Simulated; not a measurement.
# S_P in P4Ru (P2_1/c): charge-transition levels and formation energies

Wanted: the transition levels of a substitutional impurity in P4Ru (P2_1/c), from a cell of 40 host atoms with 1 P taken out and 1 S put in.

Method: place-levels on PBEsol runs: charge-transition levels and formation energies with image-charge correction and potential alignment at the atomic sites.

**1. Set-up**

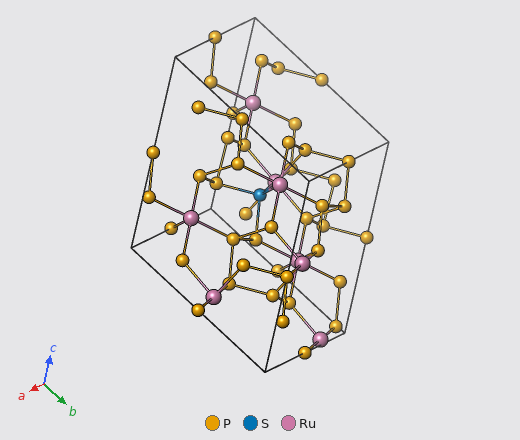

The starting structure, seen slightly off an axis (phosphorus orange, sulfur blue, ruthenium pink). Some periodic images of atoms are drawn too.

The cell holds 40 atoms: 31 P, 1 S and 8 Ru. Cell: a = 10.220 Å, b = 9.100 Å, c = 10.220 Å, α = 122.6°, β = 125.8°, γ = 85.8°. It derives from P4Ru (space group P2_1/c). Nearest the centre at fractional (0.722, 0.770, 0.740): S16 at 0.00 Å, P20 at 2.18 Å, P23 at 2.19 Å, Ru36 at 2.35 Å, Ru37 at 2.36 Å, P10 at 3.06 Å, P12 at 3.06 Å, P32 at 3.22 Å.

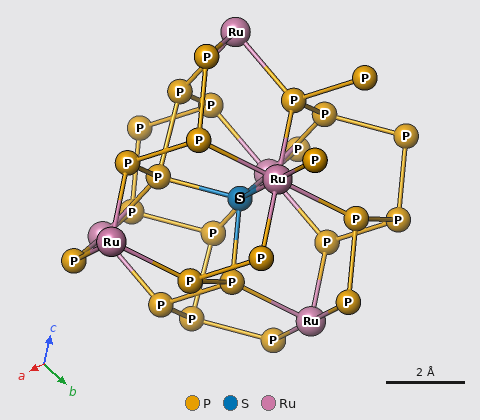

The atoms within 5 Å of the centre.

Known beforehand: the electronic dielectric constant, principal values (17.70, 18.71, 19.61), and the static one, principal values (21.50, 23.86, 24.71), computed on the host (DFPT, PBEsol).

The cell's shortest repeat is 9.1 Å.

**2. The runs of each charge state**

A transition level is the Fermi level at which two charge states cost the same, so each charge needs its own total energy, at its own relaxed structure.

The atoms start from small random displacements. Forces are taken at the zone centre alone. The cell holds 1 electron more than the neutral one, with a uniform background that keeps it neutral on the whole.

One state's input; the others differ in charge, spin, start and seed, and in occupations where the table says so.

Contents of qm1.relax/input.yaml:

```yaml
crystal:
  lattice:
    - [-5.82470185, 4.6579834, 6.98691031]
    - [3.49999302, -4.6579834, 6.99059165]
    - [5.82470185, 4.6579834, -6.98691031]
  atoms:
    - { symbol: P, position: [0.03016616, 0.01976749, 0.7980737] }
    - { symbol: P, position: [0.03016616, 0.51976749, 0.2980737] }
    - { symbol: P, position: [0.53016616, 0.01976749, 0.2980737] }
    - { symbol: P, position: [0.53016616, 0.51976749, 0.7980737] }
    - { symbol: P, position: [0.27830621, 0.23023251, 0.26039866] }
    - { symbol: P, position: [0.27830621, 0.73023251, 0.76039866] }
    - { symbol: P, position: [0.77830621, 0.23023251, 0.76039866] }
    - { symbol: P, position: [0.77830621, 0.73023251, 0.26039866] }
    - { symbol: P, position: [0.46983384, 0.48023251, 0.2019263] }
    - { symbol: P, position: [0.46983384, 0.98023251, 0.7019263] }
    - { symbol: P, position: [0.96983384, 0.48023251, 0.7019263] }
    - { symbol: P, position: [0.96983384, 0.98023251, 0.2019263] }
    - { symbol: P, position: [0.22169379, 0.26976749, 0.73960134] }
    - { symbol: P, position: [0.22169379, 0.76976749, 0.23960134] }
    - { symbol: P, position: [0.72169379, 0.26976749, 0.23960134] }
    - { symbol: P, position: [0.72169379, 0.76976749, 0.73960134] }
    - { symbol: P, position: [0.13012767, 0.26726427, 0.48503912] }
    - { symbol: P, position: [0.13012767, 0.76726427, 0.98503912] }
    - { symbol: P, position: [0.63012767, 0.26726427, 0.98503912] }
    - { symbol: P, position: [0.63012767, 0.76726427, 0.48503912] }
    - { symbol: P, position: [0.21777485, 0.48273573, 0.1128634] }
    - { symbol: P, position: [0.21777485, 0.98273573, 0.6128634] }
    - { symbol: P, position: [0.71777485, 0.48273573, 0.6128634] }
    - { symbol: P, position: [0.71777485, 0.98273573, 0.1128634] }
    - { symbol: P, position: [0.36987233, 0.23273573, 0.51496088] }
    - { symbol: P, position: [0.36987233, 0.73273573, 0.01496088] }
    - { symbol: P, position: [0.86987233, 0.23273573, 0.01496088] }
    - { symbol: P, position: [0.86987233, 0.73273573, 0.51496088] }
    - { symbol: P, position: [0.28222515, 0.01726427, 0.8871366] }
    - { symbol: P, position: [0.28222515, 0.51726427, 0.3871366] }
    - { symbol: P, position: [0.78222515, 0.01726427, 0.3871366] }
    - { symbol: P, position: [0.78222515, 0.51726427, 0.8871366] }
    - { symbol: Ru, position: [0.0, 0.25, 0.75] }
    - { symbol: Ru, position: [0.0, 0.75, 0.25] }
    - { symbol: Ru, position: [0.5, 0.25, 0.25] }
    - { symbol: Ru, position: [0.5, 0.75, 0.75] }
    - { symbol: Ru, position: [0.0, 0.0, 0.0] }
    - { symbol: Ru, position: [0.0, 0.5, 0.5] }
    - { symbol: Ru, position: [0.5, 0.0, 0.5] }
    - { symbol: Ru, position: [0.5, 0.5, 0.0] }
  supercell: [1, 1, 1]
  defects: [{ substitution: { at: 15, symbol: S } }]
total_charge: -1
basis:
  ecutwfc: 420
  xc_grid: 2
hamiltonian:
  xc: pbesol
kpoints:
  mp_grid: { grid: [1, 1, 1] }
scf:
  occupations: { method: fixed }
  max_iter: 100
output:
  forces: true
  charged_corrections:
    epsilon: [[18.16, 0.0, 0.5], [0.0, 19.61, 0.0], [0.5, 0.0, 18.25]]
    static_epsilon: [[23.64, 0.0, 0.68], [0.0, 24.71, 0.0], [0.68, 0.0, 21.72]]
relax:
  f_tol: 0.01
  max_steps: 80
  random_displacement: { seed: 6643 }
checkpoint:
  write: "../qm1.relax.run"
  compress: false
  write_wavefunctions: true
  write_every: 100000
```

Command:

```
dft run input.yaml --threads 2 --pin off --max-ram 3768MiB --backend cpu --events-out ev --progress --plain --runs-dir out
```

The run of this state that the levels use, under PBEsol:

Contents of qm1.point/input.yaml:

```yaml
crystal:
  checkpoint: "../qm1.relax.run"
  host: checkpoint
total_charge: -1
basis:
  ecutwfc: 420
  xc_grid: 2
hamiltonian:
  xc: pbesol
kpoints:
  mp_grid: { grid: [1, 1, 1] }
scf:
  occupations: { method: fixed }
  max_iter: 100
output:
  forces: true
  eigenvalues: true
  charged_corrections:
    epsilon: [[18.16, 0.0, 0.5], [0.0, 19.61, 0.0], [0.5, 0.0, 18.25]]
    static_epsilon: [[23.64, 0.0, 0.68], [0.0, 24.71, 0.0], [0.68, 0.0, 21.72]]
    defect_position: [0.721182, 0.767819, 0.737443]
  eigenstates: { localisation: true }
  populations: true
  band_densities: [{ bands: [v1, v1] }, { bands: [c1, c1] }]
  write_density: true
  write_potential: true
  volumetric_format: npy
checkpoint:
  read: "../qm1.relax.run"
  write: "../qm1.point.run"
  compress: false
  write_wavefunctions: false
  write_every: 100000
```

Relaxations under PBEsol at the zone centre alone; times on 2 threads of Arm Neoverse V2, shared host:

```csv
charge,moment (μB),occupations,outcome,steps,largest displacement against the far atoms (Å),time
−1,0,fixed,converged,15,0.19,98 s
0,1,fixed,converged,8,0.10,1.8 min
+1,0,fixed,converged,6,0.10,43 s
```

Single points under PBEsol at the zone centre alone; times on 2 threads of Arm Neoverse V2, shared host:

```csv
charge,moment (μB),occupations,outcome,time
−1,0,fixed,converged,7 s
0,1,fixed,converged,20 s
+1,0,fixed,converged,7.8 s
```

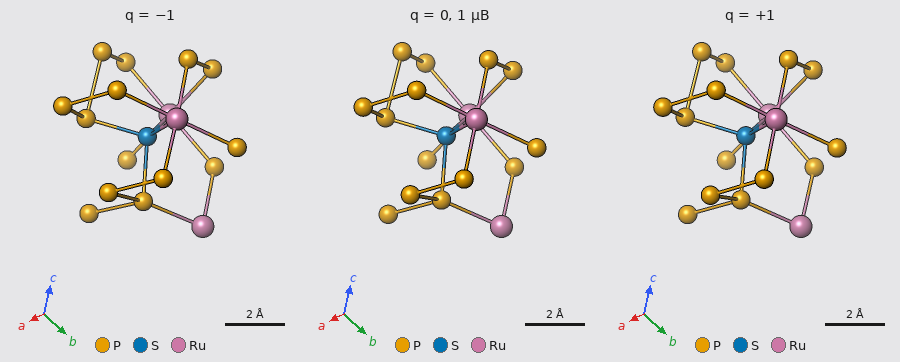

The structures near the centre after relaxation with PBEsol, by charge.

Distances (Å) from S16 to the nearest atoms after relaxation with PBEsol:

```csv
charge,moment (μB),1.,2.,3.,4.,5.,6.
−1,0,P 2.18,P 2.22,Ru 2.38,Ru 2.39,P 3.07,P 3.13
0,1,P 2.17,P 2.20,Ru 2.40,Ru 2.40,P 3.11,P 3.12
+1,0,P 2.17,P 2.19,Ru 2.40,Ru 2.40,P 3.12,P 3.12
```

**3. place-levels, PBEsol**

A charged cell interacts with its images and the background, and its potential has another zero than the host's. place-levels removes the first by a point-charge model, screened by the static dielectric constant since the ions have relaxed around the charge, and the second by comparing potentials at atoms far from the defect.

The host is a run of the defect-free crystal in the same cutoffs, grids and k-points, so that basis and sampling errors cancel in part in the differences. Chemical potentials are energies per atom of P (black phosphorus) and S (S12 rings, Pnnm, not the stable S8 form), run with the same functional and cutoff.

Contents of levels.point.yaml:

```yaml
host:
  run: host.point.run
states: [qm1.point.run, q0_M1.point.run, qp1.point.run]
geometry_from:
  qm1.point.run: qm1.relax.run
  q0_M1.point.run: q0_M1.relax.run
  qp1.point.run: qp1.relax.run
  host.point.run: host.relax.run
chemical_potentials:
  P:
    energy: -740.035931
    dataset: <sha256 of the dataset>
  S:
    energy: -884.879081
    dataset: "<sha256 of the dataset>"
```

Command:

```
dft place-levels levels.point.yaml -- --threads 2 --pin off --max-ram 3768MiB
```

Numbers of over 12 decimals in the logs are rounded to 6 here.

The log of the run:

```text
[... repeated set-up lines and file paths are left out, and long positions are rounded to six places ...]
(+1/0) 0.491 eV above the valence edge, 0.203 eV under the conduction edge
(0/-1) 0.552 eV above the valence edge, 0.142 eV under the conduction edge
formation energy of charge +1: +0.028 eV with the Fermi level at the valence edge
formation energy of charge 0: +0.520 eV with the Fermi level at the valence edge
formation energy of charge -1: +1.071 eV with the Fermi level at the valence edge
  edges by pbesol, gap 0.694 eV; the host is sampled to repeats of 9.10 Å
  the defect's cells are sampled to repeats of 9.10 Å, like sampling
  charge +1: -70388.7981 eV with its correction of +0.086 eV, at epsilon [[23.64, 0, 0.68], [0, 24.71, 0], [0.68, 0, 21.72]], aligned at sites: -0.0190 eV, mean over 16 atomic sites at or beyond 4.55 Å from the host's site at [0.7204, 0.7707, 0.7361] by the [...]
  charge 0: +0.000 eV for its dipole among its images, +0.000 omitted
  charge -1: -70363.8512 eV with its correction of +0.026 eV, at epsilon [[23.64, 0, 0.68], [0, 24.71, 0], [0.68, 0, 21.72]], aligned at sites: +0.0789 eV, mean over 16 atomic sites at or beyond 4.55 Å from the host's site at [0.7204, 0.7707, 0.7361] by the [...]
  of the host: its band edges are its mesh's, and a band can turn off it. A run with kpoints.band_path: { path: [VBM, CBM], npoints: 1 } finds the zone's; [...]
  of states[2] (qp1.point.run): how wide its charge is, is not read beside other atoms or cores, and a band state would take no correction. [...]
  of states[1] (q0_M1.point.run): its only k-point is the zone centre, where a defect's energies can be off by tenths of an eV or more: see "From the zone centre to a mesh" in the quickstart; [...]
  of states[0] (qm1.point.run): how wide its charge is, is not read beside other atoms or cores, and a band state would take no correction. [...]
```

Wall time 0.3 s (2 threads of Arm Neoverse V2, shared host).

Under PBEsol the gap is 0.69 eV, (+1/0) 0.49, (0/−1) 0.55 eV.

Levels between the charges placed, in eV above the valence top:

```csv
,gap (eV),(+1/0),(0/−1)
PBEsol,0.69,0.49,0.55
```

Corrections by state:

```csv
charge,moment (μB),image terms and alignment (eV),band filling (eV),ε used,"over the lowest of its charge, as the program ranks them, band filling apart (eV)"
+1,0.0,0.086,-,"principal values (21.50, 23.86, 24.71)",0.000
0,1.0,0.000,-,-,0.000
−1,0.0,0.026,-,"principal values (21.50, 23.86, 24.71)",0.000
```

From the program's caveats on the states, each cut to its opening words:

- charge +1, −1: how wide its charge is, is not read beside other atoms or cores, and a band state would take no correction
- charge +1, 0 (1 μB), −1: its only k-point is the zone centre, where a defect's energies can be off by tenths of an eV or more
- charge 0 (1 μB): its displacements don't fall off away from the defect: farther atoms stand 0.015 Å off the host's places
- charge 0 (1 μB): flagged: stability check not made
- charge −1: its displacements don't fall off away from the defect: farther atoms stand 0.034 Å off the host's places

The host's formation energy from the elements is -0.513 eV per atom; it sets how far the chemical potentials can move.

Limit set by the element alone; other compounds of these elements are not counted. Chemical potentials from the elements' reference states: P 0.00 eV, Ru -2.57 eV, S 0.00 eV. Formation energies (P-rich), with the Fermi level at the valence top and at the conduction bottom (gap 0.69 eV):

```csv
charge,at valence top (eV),at conduction bottom (eV),correction included (eV)
+1,0.03,0.72,0.09
0,0.52,0.52,0.00
−1,1.07,0.38,0.03
```

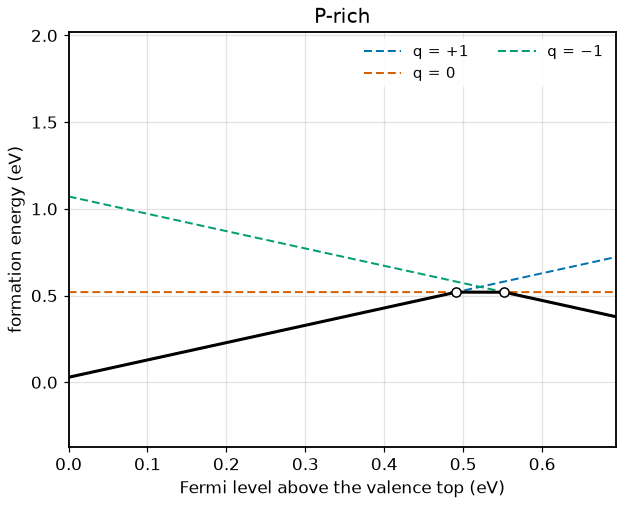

Formation energy against Fermi level; the thick line follows the lowest charge state and circles mark the transition levels.

Limit set by the element alone; other compounds of these elements are not counted. Chemical potentials from the elements' reference states: Ru 0.00 eV, P -0.64 eV, S 0.00 eV. Formation energies (Ru-rich), with the Fermi level at the valence top and at the conduction bottom (gap 0.69 eV):

```csv
charge,at valence top (eV),at conduction bottom (eV),correction included (eV)
+1,-0.61,0.08,0.09
0,-0.12,-0.12,0.00
−1,0.43,-0.26,0.03
```

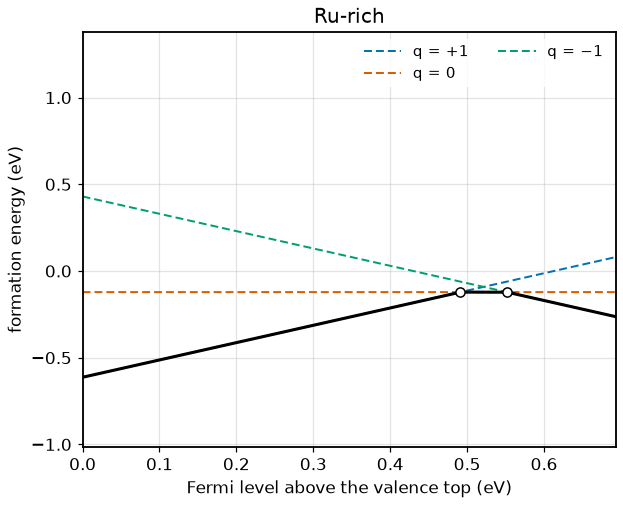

Formation energy against Fermi level; the thick line follows the lowest charge state and circles mark the transition levels.

**4. Levels against the band edges, LDA**

LDA on the same structure is run to see how far the result rests on the functional, though not on the errors that semilocal functionals share.

qm1.lda/input.yaml, as its differences from qm1.point/input.yaml of step 2:

```diff
@@ -8,3 +8,3 @@
 hamiltonian:
-  xc: pbesol
+  xc: lda
 kpoints:
@@ -12,3 +12,3 @@
 scf:
-  occupations: { method: fixed }
+  occupations: { method: fermi_dirac, width: 0.01 }
   max_iter: 100
@@ -28,4 +28,3 @@
 checkpoint:
-  read: "../qm1.relax.run"
-  write: "../qm1.point.run"
+  write: "../qm1.lda.run"
   compress: false
```

Wall time 11 s (2 threads); peak memory 0.66 GiB.

Contents of levels.lda.yaml:

```yaml
host:
  run: host.lda.run
states: [qm1.lda.run, q0_M1.lda.run, qp1.lda.run]
geometry_from:
  qm1.lda.run: qm1.relax.run
  q0_M1.lda.run: q0_M1.relax.run
  qp1.lda.run: qp1.relax.run
  host.lda.run: host.relax.run
chemical_potentials:
  P:
    energy: -725.958304
    dataset: <sha256 of the dataset>
  S:
    energy: -869.479588
    dataset: "<sha256 of the dataset>"
```

Command:

```
dft place-levels levels.lda.yaml -- --threads 2 --pin off --max-ram 3768MiB
```

The log of the run:

```text
(+1/0) 0.495 eV above the valence edge, 0.202 eV under the conduction edge
(0/-1) 0.542 eV above the valence edge, 0.155 eV under the conduction edge
formation energy of charge +1: -0.036 eV with the Fermi level at the valence edge
formation energy of charge 0: +0.459 eV with the Fermi level at the valence edge
formation energy of charge -1: +1.001 eV with the Fermi level at the valence edge
  edges by lda, gap 0.697 eV; the host is sampled to repeats of 9.10 Å
[... the lines on each state left out ...]
```

Run time: 0.39 s. Hardware: 2 threads.

Under LDA the gap is 0.70 eV, (+1/0) 0.50, (0/−1) 0.54 eV; the stage before (PBEsol) gave a gap of 0.69 eV and levels within 0.01 eV of these.

**5. The ladder**

Levels between neighbouring charges, in eV above each run's own valence top:

```csv
,gap (eV),(+1/0),(0/−1),CPU time a state at this stage (restarts are quicker than cold starts)
"PBEsol, zone centre alone",0.69,0.49,0.55,19 s
"LDA on PBEsol structures, zone centre alone",0.70,0.50,0.54,34 s
```

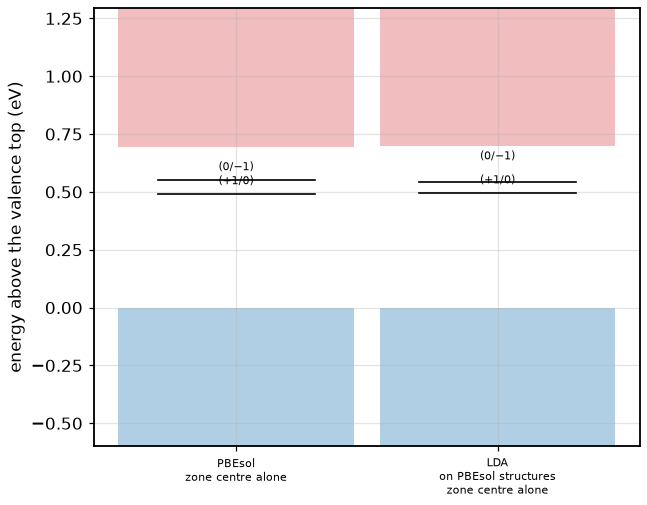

Levels between stable charges at each rung, each against its own band edges (shaded).

**6. Outcome**

| Item | Value |
| --- | --- |
| gap of the host | 0.69 eV (PBEsol) |
| level (plus 1/0) | 0.49 eV above the valence top |
| level (0/minus 1) | 0.55 eV above the valence top |
| lowest of the charges placed, just above the valence top (0.02 eV) | +1 |
| lowest of the charges placed, just below the conduction bottom (0.02 eV) | −1 |
| lowest formation energy at mid-gap of the charges run, P-rich | 0.38 eV |
| lowest formation energy at mid-gap of the charges run, Ru-rich | -0.27 eV |

Of the charges placed (−1, 0 and +1), the lowest changes at 0.49 eV (+1/0) and 0.55 eV (0/−1) above the valence top, in a gap of 0.69 eV. (0/−1) lies 0.14 eV from a band edge, less than the doubt on such levels. Charges above +1 and below −1 were not placed, so these runs say nothing of levels that involve them. States placed: +1 at 0 μB; 0 at 1 μB; −1 at 0 μB. Other spin states or structures, where not listed, weren't placed. S is taken at its element; compounds, which aren't counted here, bound the chemical potentials and would shift these formation energies. The lowest formation energy (Ru-rich) is negative across the gap, so the defect would form by itself: these chemical potentials lie beyond what competing compounds allow, or the host is unstable against it. The host's edges are those of its k-mesh, which holds the zone centre of the supercell; an edge off that mesh would narrow the gap. At these k-points the host's energy lies 0.043 eV an atom over its dense-mesh value, so formation energies, which change the electron count of bands, can be off by tenths of an eV. What this leaves open: sampling at the zone centre alone can move energies of charged and open-shell states by tenths of an eV or more in cells of this size; PBEsol makes the gap too small and tends to spread out bound carriers; spin–orbit coupling, which can matter with heavy atoms, is left out.

[Logs are printed without paths, hosts, clocks, repeated set-up lines and the standing remarks that a program may print on its own settings, such as how far it seeks lower states.]

[Hosts, paths, dates, database ids (printed as entryN), source tags and the programs' standing remarks are cut or masked in the printed files.]

[Where a table of states has a column of steps, it counts the stored structures, which are thinned; the runs took as many ionic steps or more.]

[A defect's name tells the site on which it was built; relaxed atoms can leave that site.]

[For some hosts the program warned that the k-mesh of the response run may be too coarse for force constants and the static dielectric constant; such warnings are not shown here.]
